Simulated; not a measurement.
# Electron bands of WS₂

A single layer of WS₂ with a hexagonal cell, 3.1 Å from its lowest to its highest nuclei; a = 3.145 Å in the plane. The plot shows bands taken from a PBEsol calculation by the program (a plane-wave cutoff of 420 eV and 10 × 10 × 1 k-points). Zero is the top of the valence band.

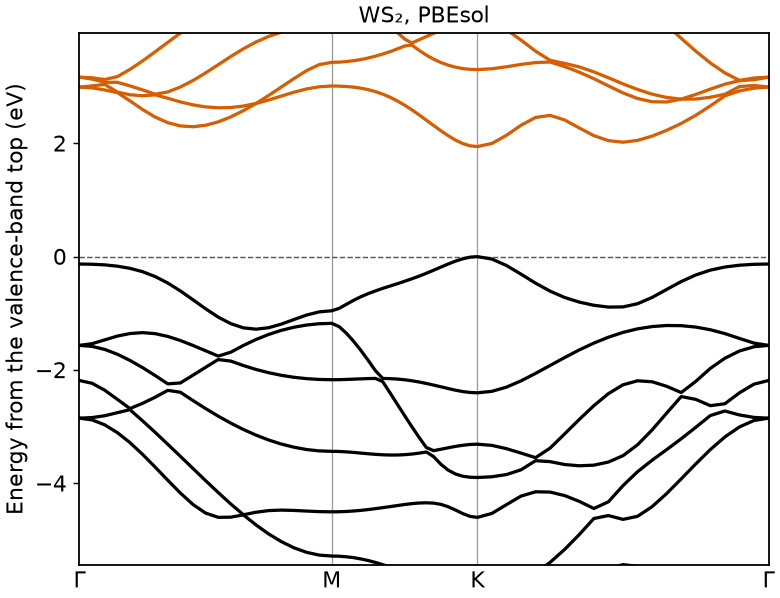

## Questions

1. Where on the path is the highest filled state?
2. Where is the bottom of the conduction band?
3. Is the gap on this path direct, and how large is it?

## Answers

1. At K.
2. At K.
3. Direct, 1.94 eV.

Gaps from PBEsol tend to fall short of measured ones, often by a third or more. Spin–orbit coupling is left out.

The run (SCF, optical response and bands, PBEsol, WS2, 3 atoms, k-mesh 10×10×1, cutoff 420 eV, dense mesh 21×21×1) took 46 s on 4 threads of Intel Xeon at 2.50GHz (Skylake/Cascade Lake), shared host.
